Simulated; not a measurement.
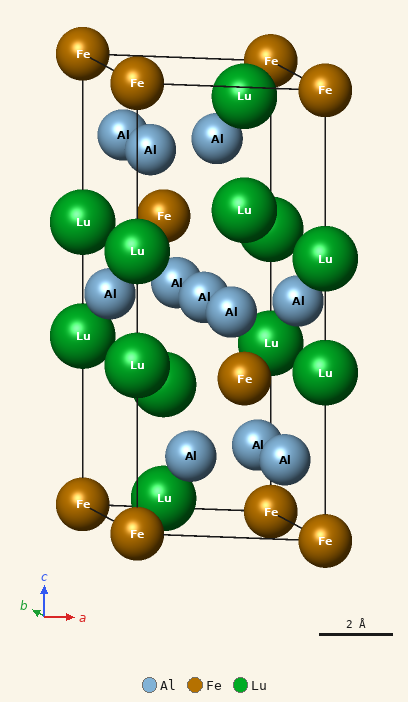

*The structure as given in the input (spheres-only view of the cell 3 times as large as that of the calculation, set on its symmetry axes, seen slightly off an axis). An atom can appear more than once, as a periodic image.*

# Lu$_{2}$Al$_{3}$Fe: single-point calculation

The run: single-point calculation of Lu$_{2}$Al$_{3}$Fe (R-3m, 6 atoms in the cell). Method and program: DFT, PBEsol, plane waves, PAW, spin-polarised.

The structure derives from a Materials Project entry.

Input:
```yaml
crystal:
  lattice:
    - [2.6868249568, 1.551239112, 4.2252614178]
    - [-2.6868249568, 1.551239112, 4.2252614178]
    - [0.0, -3.1024782241, 4.2252614178]
  atoms:
    - { symbol: Al, position: [0.0, 0.5, 0.0] }
    - { symbol: Al, position: [0.5, 0.0, 0.0] }
    - { symbol: Al, position: [0.0, 0.0, 0.5] }
    - { symbol: Fe, position: [0.0, 0.0, 0.0], spin: 2.2 }
    - { symbol: Lu, position: [0.6264383191, 0.6264383191, 0.6264383191] }
    - { symbol: Lu, position: [0.3735616809, 0.3735616809, 0.3735616809] }
basis:
  ecutwfc: 420
kpoints:
  mp_grid: { grid: [9, 9, 9] }
hamiltonian:
  xc: pbesol
  pseudopotentials: { kind: paw, source: dft }
scf:
  occupations: { method: fermi_dirac, width: 0.1 }
  lower_state_search: "off"
output:
  forces: true
  eigenvalues: true
  stress: true
magnetization:
  spin_polarized: true
```

Launch command:
```bash
dft run input.yaml --threads 8 --pin off --max-ram 14336MiB --backend cpu --events-out ev --progress --plain --runs-dir out
```

What the program printed:
```
Warning: basis.ecutwfc = 420 eV is below the records' recommended 900 eV, and the density's cutoff is lower with it unless basis.ecutrho_ratio is high enough to keep the records' density cutoff: compare with a run at a higher cutoff
Engine: dft, aarch64-unknown-linux-gnu
Pseudopotentials: kind: paw
Pseudopotential: Al, paw, valence charge 11, recommended cutoff 900 eV (normal), Al.paw
Pseudopotential: Fe, paw, valence charge 16, recommended cutoff 844 eV (normal), Fe.paw
Pseudopotential: Lu, paw, valence charge 25, recommended cutoff 680 eV (normal), Lu.paw
Functional definition: PBEsol
  exchange = pbesol_x
  correlation = pbesol_c
Crystal: 6 atoms, lattice volume = 105.663 Å³
Basis set: ecut = 420 eV, 2049 PW (Γ), exchange–correlation on 72×72×72 points (8 copies of the dense FFT grid, shifted against one another)
Bands: 61, of which v1, the nominal top of the filled ones, is band 50 counted from 1 (49 counted from 0)
Symmetry: 12 space group operations
Space group: R-3m (ITA 166), of the structure as read, at distance tolerance 4.7e-5 Å
Magnetic group: BNS 166.97 (UNI 1327), of the structure as read, at distance tolerance 4.7e-5 Å
k-points: 85 of 729
Non-local potential: Al, projectors of the file, l = 0: 2, l = 1: 2, l = 2: 1
Non-local potential: Fe, projectors of the file, l = 0: 3, l = 1: 3, l = 2: 3, l = 3: 2
Non-local potential: Lu, projectors of the file, l = 0: 3, l = 1: 3, l = 2: 2, l = 3: 3
PAW form: soft (Blöchl's): semilocal exchange-correlation on the pseudo side does not see the compensation charge
PAW frozen core: Al, regenerated for the run's functional, and the local potential with it (the file was generated under x = pbe(κ = 0.804, μ = 0.2195149727645171), c = pbe(β = 0.06672455060314922))
PAW frozen core: Fe, regenerated for the run's functional, and the local potential with it (the file was generated under x = pbe(κ = 0.804, μ = 0.2195149727645171), c = pbe(β = 0.06672455060314922))
PAW frozen core: Lu, regenerated for the run's functional, and the local potential with it (the file was generated under x = pbe(κ = 0.804, μ = 0.2195149727645171), c = pbe(β = 0.06672455060314922))
PAW one-centre angular grid: Al, 110 points (default); XC on 64 Gauss nodes
PAW one-centre angular grid: Fe, 590 points (default); XC on 64 Gauss nodes
PAW one-centre angular grid: Lu, 590 points (default); XC on 64 Gauss nodes
Initial density: superposition of atomic densities (chi_scale 0.1, normalization cell)
Starting moments: Σ|m| = 2.2 μB on 1 of 6 sites
Initial wavefunctions: pseudopotential atomic-orbital guess
Functional: x = pbesol(κ = 0.804, μ = 0.12345679012345678), c = pbesol(β = 0.046)
SCF iter   1: F=—  HF=-40947.784682 eV  |F-HF|=—  |Δ(HF+E_count)|=         —  Δρ=7.02e-2 (↑4.02e-2 ↓7.02e-2)  dr2=1.42e1  dr2_m=1.50e0  M=0.969 μB ∫|m|=1.354 μB  β_m=0.30  ethr=3.10e-3  ⟨swp⟩=7.1  Hψ=48395  notcnv=0  defer=109
preconditioner: auto → Kerker (q_TF=auto, 2.699 Å⁻¹)  [metal: Δε(μ)=0.004 eV  Ē_g=10.442 eV  σ=0.100 eV  W_gap=0.01  n_scr=26 (ndim 8)  ℏωp=28.7 eV  f_vac=0.000  D(μ)=4.16/eV (n_scr^D=26)]
spin=Collinear: Kerker preconditioning applied to the charge; magnetization (m = ρ↑ − ρ↓) channel mixes plain (no charge-response kernel on spin).
SCF iter   2: F=—  HF=-40947.007583 eV  |F-HF|=—  |Δ(HF+E_count)|=   7.77e-1  Δρ=5.33e-2 (↑5.33e-2 ↓3.70e-2)  dr2=6.59e0  dr2_m=1.46e-1  M=1.784 μB ∫|m|=2.148 μB  β_m=1.00  ethr=3.10e-3  ⟨swp⟩=3.5  Hψ=18896  notcnv=0  defer=365
SCF iter   3: F=—  HF=-40946.552801 eV  |F-HF|=—  |Δ(HF+E_count)|=   4.55e-1  Δρ=4.49e-2 (↑1.71e-2 ↓4.49e-2)  dr2=7.94e0  dr2_m=2.91e-1  M=1.044 μB ∫|m|=1.566 μB  β_m=0.30  ethr=3.10e-3  ⟨swp⟩=2.5  Hψ=20759  notcnv=0  defer=316
SCF iter   4: F=—  HF=-40945.871883 eV  |F-HF|=—  |Δ(HF+E_count)|=   6.81e-1  Δρ=6.40e-3 (↑5.62e-3 ↓6.40e-3)  dr2=2.54e-1  dr2_m=1.84e-3  M=1.471 μB ∫|m|=1.970 μB  β_m=0.30  ethr=3.10e-3  ⟨swp⟩=3.2  Hψ=14035  notcnv=0  defer=344
SCF iter   5: F=—  HF=-40945.834075 eV  |F-HF|=—  |Δ(HF+E_count)|=   3.78e-2  Δρ=8.43e-3 (↑4.89e-3 ↓8.43e-3)  dr2=1.07e-1  dr2_m=1.60e-2  M=1.566 μB ∫|m|=2.084 μB  β_m=1.00  ethr=2.56e-4  ⟨swp⟩=3.1  Hψ=22627  notcnv=0  defer=327
SCF iter   6: F=—  HF=-40945.812673 eV  |F-HF|=—  |Δ(HF+E_count)|=   2.14e-2  Δρ=1.25e-3 (↑1.16e-3 ↓1.25e-3)  dr2=6.65e-3  dr2_m=1.89e-4  M=1.537 μB ∫|m|=2.100 μB  β_m=0.30  ethr=1.08e-4  ⟨swp⟩=2.0  Hψ=18209  notcnv=0  defer=327
SCF iter   7: F=—  HF=-40945.811893 eV  |F-HF|=—  |Δ(HF+E_count)|=   7.79e-4  Δρ=1.39e-3 (↑6.99e-4 ↓1.39e-3)  dr2=3.58e-3  dr2_m=6.33e-4  M=1.553 μB ∫|m|=2.123 μB  β_m=1.00  ethr=6.72e-6  ⟨swp⟩=2.0  Hψ=15862  notcnv=0  defer=327
SCF iter   8: F=—  HF=-40945.811553 eV  |F-HF|=—  |Δ(HF+E_count)|=   3.40e-4  Δρ=3.10e-4 (↑3.10e-4 ↓2.53e-4)  dr2=3.13e-4  dr2_m=2.07e-5  M=1.544 μB ∫|m|=2.130 μB  β_m=1.00  ethr=3.61e-6  ⟨swp⟩=2.1  Hψ=17209  notcnv=0  defer=327
SCF iter   9: F=—  HF=-40945.811764 eV  |F-HF|=—  |Δ(HF+E_count)|=   2.11e-4  Δρ=2.43e-4 (↑2.43e-4 ↓1.55e-4)  dr2=4.87e-5  dr2_m=2.38e-5  M=1.544 μB ∫|m|=2.135 μB  β_m=1.00  ethr=3.17e-7  ⟨swp⟩=2.0  Hψ=15156  notcnv=0  defer=327
SCF iter  10: F=—  HF=-40945.811864 eV  |F-HF|=—  |Δ(HF+E_count)|=   9.94e-5  Δρ=2.20e-4 (↑1.13e-4 ↓2.20e-4)  dr2=1.93e-5  dr2_m=2.62e-5  M=1.547 μB ∫|m|=2.141 μB  β_m=1.00  ethr=4.92e-8  ⟨swp⟩=2.0  Hψ=17633  notcnv=0  defer=327
SCF iter  11: F=—  HF=-40945.811928 eV  |F-HF|=—  |Δ(HF+E_count)|=   6.47e-5  Δρ=1.50e-4 (↑8.18e-5 ↓1.50e-4)  dr2=9.89e-6  dr2_m=1.25e-5  M=1.549 μB ∫|m|=2.145 μB  β_m=1.00  ethr=1.95e-8  ⟨swp⟩=2.0  Hψ=15076  notcnv=0  defer=327
SCF iter  12: F=—  HF=-40945.811976 eV  |F-HF|=—  |Δ(HF+E_count)|=   4.77e-5  Δρ=8.75e-5 (↑8.75e-5 ↓4.64e-5)  dr2=5.08e-6  dr2_m=3.80e-6  M=1.550 μB ∫|m|=2.147 μB  β_m=0.30  ethr=9.99e-9  ⟨swp⟩=2.0  Hψ=16455  notcnv=0  defer=327
Mixer restart at iter 12: flushing history
spin-set hold released at iteration 12 (site moments contracting): the magnetisation degrees of freedom join the quasi-Newton model from the next iteration; the mixer history was flushed
SCF iter  13: F=—  HF=-40945.812016 eV  |F-HF|=—  |Δ(HF+E_count)|=   4.04e-5  Δρ=1.72e-4 (↑5.35e-5 ↓1.72e-4)  dr2=2.27e-5  dr2_m=1.21e-5  M=1.552 μB ∫|m|=2.150 μB  β_m=0.65  ethr=5.13e-9  ⟨swp⟩=2.0  Hψ=15879  notcnv=0  defer=327
SCF iter  14: F=—  HF=-40945.812121 eV  |F-HF|=—  |Δ(HF+E_count)|=   1.04e-4  Δρ=5.05e-4 (↑3.95e-4 ↓5.05e-4)  dr2=1.17e-3  dr2_m=4.86e-6  M=1.548 μB ∫|m|=2.147 μB  β_m=0.37  ethr=5.13e-9  ⟨swp⟩=2.9  Hψ=19614  notcnv=0  defer=327  recentre
SCF iter  15: F=—  HF=-40945.812062 eV  |F-HF|=—  |Δ(HF+E_count)|=   5.81e-5  Δρ=1.78e-4 (↑6.36e-5 ↓1.78e-4)  dr2=2.37e-5  dr2_m=1.39e-5  M=1.555 μB ∫|m|=2.154 μB  β_m=0.77  ethr=5.13e-9  ⟨swp⟩=3.0  Hψ=19423  notcnv=0  defer=327
SCF iter  16: F=—  HF=-40945.812547 eV  |F-HF|=—  |Δ(HF+E_count)|=   4.85e-4  Δρ=4.95e-5 (↑1.04e-5 ↓4.95e-5)  dr2=4.82e-6  dr2_m=5.61e-7  M=1.560 μB ∫|m|=2.161 μB  β_m=0.89  ethr=5.13e-9  ⟨swp⟩=2.3  Hψ=18694  notcnv=0  defer=327
SCF iter  17: F=—  HF=-40945.812547 eV  |F-HF|=—  |Δ(HF+E_count)|=   3.78e-8  Δρ=2.11e-5 (↑6.79e-6 ↓2.11e-5)  dr2=9.31e-7  dr2_m=8.98e-8  M=1.560 μB ∫|m|=2.162 μB  β_m=0.94  ethr=4.87e-9  ⟨swp⟩=1.5  Hψ=10481  notcnv=0  defer=326
SCF iter  18: F=—  HF=-40945.812547 eV  |F-HF|=—  |Δ(HF+E_count)|=   1.04e-7  Δρ=1.21e-5 (↑9.34e-6 ↓1.21e-5)  dr2=2.88e-7  dr2_m=1.20e-8  M=1.560 μB ∫|m|=2.162 μB  β_m=0.71  ethr=9.40e-10  ⟨swp⟩=2.0  Hψ=15953  notcnv=0  defer=326
SCF iter  19: F=-40945.812547 eV  HF=-40945.812547 eV  |F-HF|=6.51e-9  |Δ(HF+E_count)|=   1.23e-7  Δρ=1.91e-6 (↑9.18e-7 ↓1.91e-6)  dr2=6.20e-9  dr2_m=7.75e-10  M=1.560 μB ∫|m|=2.162 μB  ethr=1.01e-10  ⟨swp⟩=12.7  Hψ=55765  notcnv=0
SCF 1 converged in 19 iterations: F = -40945.812547 eV  dr2 = 6.20e-9
  greatest PAW one-centre occupation: 1.006 electrons in one spin orbital (limit 2), on the Lu atom at site 5 (counted from 0), in its partial waves of l = 0
```

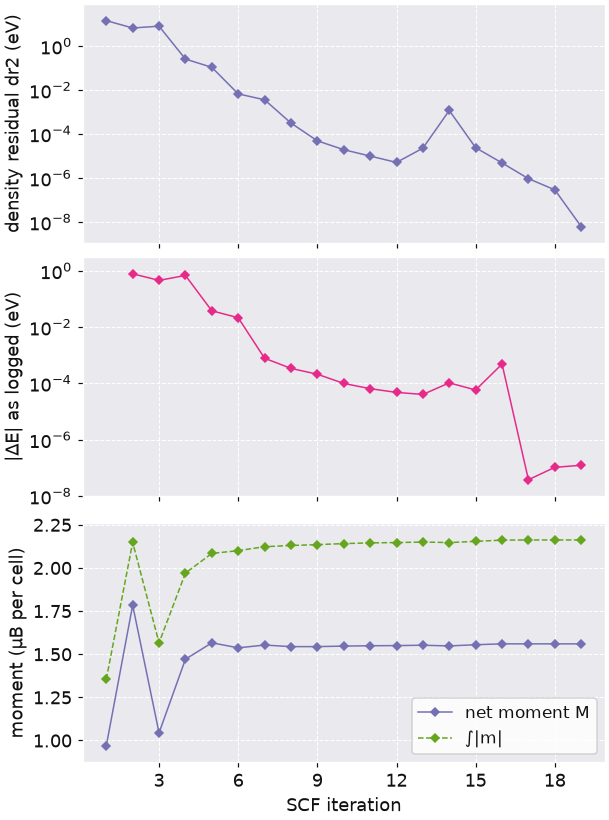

*Convergence of the self-consistent field: density residual dr2, size of the energy change and magnetic moment against the SCF iteration.*

The residual falls unevenly and jumps up by a factor of two or more 2 times on the way down. The net moment goes from 1.0 to 1.6 μB per cell.

```
SCF converged after 19 iterations
Magnetization: 1.5600 μB (50.2800 up, 48.7200 down)
Absolute magnetization: 2.1644 μB (∫|ρ↑−ρ↓|, with the PAW one-centre terms)
Spin contamination: 0.2431 ħ² per cell (⟨S²⟩ above its minimum at these occupations)
Per-site moments (μB) at R_I (Å): [(-0.010889209450729177, 1.0811554409666113), (-0.010889209450729359, 1.0811554409666113), (-0.010889209450729133, 1.0811554409666113), (1.6741605577203187, 1.0811554409666113), (-0.024639631743450654, 1.2568832160344916), (-0.024639631743450036, 1.2568832160344918)]
Free energy (F): -40945.812547 eV
Harris-Foulkes:  -40945.812547 eV  (|F-HF|=6.51e-9)
Internal energy: -40945.655383 eV  (E = F + TS)
E sigma→0 (E₀):  -40945.733965 eV
Entropy (-TS):   -0.157165 eV (-26.194 meV/atom)
Fermi energy:    14.103651 eV
--- Per-component energies (eV) ---
  E_band       = -1613.178012
  E_kinetic    = 2497.564934
  E_local      = -25615.809084  (includes V_loc(G=0)·N_el)
  E_nonlocal   = 5477.410757
  E_hartree    = 8271.379203
  E_xc         = -791.462835
  E_vxc        = -949.512214  (∫ρ·V_xc dr)
  E_paw        = -16688.501144  (= ΣΔE_a)
  E_vpaw       = 434.418054  (= ΣTr[D̂ρ^β])
  E_aug_tail   = -0.010785  (compensation charges beyond the density's cutoff)
  E_ewald      = -14099.001037
  E_core_change = 2.774608  (= ΣΔE_core)
  E_smearing   = -0.157165  (= −TS)
  E_closure    = -0.000000  (closes the sum)
  Σ components = -40945.812547   (vs F -40945.812547, Δ=0.00e0)
--- Forces (eV/Å), atoms counted from 1 ---
  atom   1  Al     0.00000000     0.00000000    -0.00000000
  atom   2  Al     0.00000000     0.00000000    -0.00000000
  atom   3  Al     0.00000000     0.00000000     0.00000000
  atom   4  Fe    -0.00000000     0.00000000     0.00000000
  atom   5  Lu     0.00000000     0.00000000    -0.08304526
  atom   6  Lu    -0.00000000    -0.00000000     0.08304526
  max |Σ_I F_I| component: 1.85e-17 eV/Å
--- Stress (GPa, compression-positive) ---
       -0.427054       0.000000      -0.000000
        0.000000      -0.427054      -0.000000
       -0.000000      -0.000000       0.610998
  P = ⅓ Tr σ = -0.0810 GPa (-0.810 kbar)
--- Band table (eV; the first three rows and the last of 170) ---
  k-point 0 ↑: bands = ["-88.9477", "-88.9435", "-88.9435", "-73.9864", "-50.3546", "-50.3546", "-50.3293", "-50.3217", "-50.3217", "-50.3133", "-50.2631", "-50.2247", "-50.2247", "-41.6049", "-41.5586", "-40.1714", "-39.9696", "-39.9696", "-12.4903", "-12.3664", "-12.3664", "-12.2184", "-12.1324", "-12.1324", "4.7458", "9.3038", "9.3038", "9.3351", "9.3363", "9.3367", "9.3367", "9.3685", "9.3685", "9.3947", "9.3950", "9.3956", "9.4043", "9.4043", "9.4767", "10.6726", "10.6726", "10.9181", "11.6675", "11.6675", "11.6909", "12.4576", "12.4576", "12.4626", "12.9838", "12.9838", "13.3668", "13.8004", "13.8004", "16.0059", "17.7902", "17.9684", "17.9684", "19.1128", "19.1128", "19.7505", "20.3368"]
  k-point 1 ↑: bands = ["-88.9479", "-88.9437", "-88.9436", "-73.9864", "-50.3790", "-50.3761", "-50.3460", "-50.3303", "-50.3167", "-50.3135", "-50.2815", "-50.2456", "-50.2410", "-41.6042", "-41.5597", "-40.1717", "-39.9724", "-39.9708", "-12.4927", "-12.3697", "-12.3684", "-12.2135", "-12.1341", "-12.1291", "4.8543", "9.2657", "9.3115", "9.3297", "9.3317", "9.3360", "9.3431", "9.3647", "9.3694", "9.3760", "9.3810", "9.3846", "9.3983", "9.4022", "9.4520", "10.0541", "10.4850", "11.2751", "11.4348", "11.8780", "12.0123", "12.3555", "12.4048", "12.4562", "12.6804", "13.0691", "13.6468", "13.8152", "14.1646", "16.2150", "17.7015", "17.8475", "17.9462", "18.9588", "19.0916", "19.6549", "19.9659"]
  k-point 2 ↑: bands = ["-88.9474", "-88.9442", "-88.9436", "-73.9864", "-50.3896", "-50.3677", "-50.3676", "-50.3303", "-50.3141", "-50.3015", "-50.2808", "-50.2673", "-50.2524", "-41.6014", "-41.5626", "-40.1718", "-39.9728", "-39.9716", "-12.4988", "-12.3776", "-12.3731", "-12.2017", "-12.1382", "-12.1210", "5.1718", "8.9506", "9.3032", "9.3276", "9.3285", "9.3353", "9.3566", "9.3637", "9.3640", "9.3716", "9.3835", "9.3852", "9.3899", "9.3909", "9.4396", "9.4763", "10.1738", "11.1562", "11.5804", "11.8863", "12.1756", "12.2036", "12.5483", "12.6054", "12.7263", "13.2708", "13.8673", "13.9192", "14.7919", "16.4628", "17.4874", "17.8358", "17.9451", "18.6006", "18.9010", "19.4471", "19.5397"]
  k-point 84 ↓: bands = ["-88.9502", "-88.9474", "-88.9472", "-72.1787", "-50.3598", "-50.3493", "-50.3472", "-50.3285", "-50.3238", "-50.2945", "-50.2770", "-50.2608", "-50.2156", "-41.5986", "-41.5818", "-38.3302", "-38.2172", "-38.2146", "-12.5159", "-12.4241", "-12.4092", "-12.2236", "-12.1157", "-12.1142", "6.2992", "8.5122", "9.2575", "9.3153", "9.3303", "9.3398", "9.3420", "9.3514", "9.3658", "9.3681", "9.3768", "9.3871", "9.3885", "9.3941", "9.4004", "9.4393", "9.7583", "10.7382", "11.2862", "11.8460", "12.0845", "12.6908", "12.9177", "13.6305", "14.3383", "14.6113", "14.7224", "15.5396", "15.5696", "16.4015", "16.7102", "17.7930", "18.6989", "18.8610", "19.3396", "19.5600", "19.6498"]
```

Results in brief:

```csv
quantity,value
outcome,converged
space group (tolerance 0.01 Å),R-3m (166)
electrons treated,99
free energy,−40945.8125 eV
Fermi energy,14.104 eV
gap on the k-point mesh,none (metallic)
net moment of the cell,1.56 μB
integrated absolute moment,2.16 μB
pressure,−0.08 GPa
largest force (length of the vector),0.083 eV/Å
hardware,"8 threads of Arm Neoverse V2, 24 GiB of memory available, shared host"
wall time,17 s (CPU time 2.2 min)
peak memory,1.1 GiB
```

Remarks:

Settings chosen away from the usual ones: scf.occupations.method set to fermi_dirac (from gaussian); scf.occupations.width set to 0.1 (from 0.05); hamiltonian.pseudopotentials set to {"kind": "paw", "source": "dft"}. These settings are looser than, or depart from, a standard set-up, so the numbers are not reference values for this system. The program warns: the cutoff is below the recommended one.
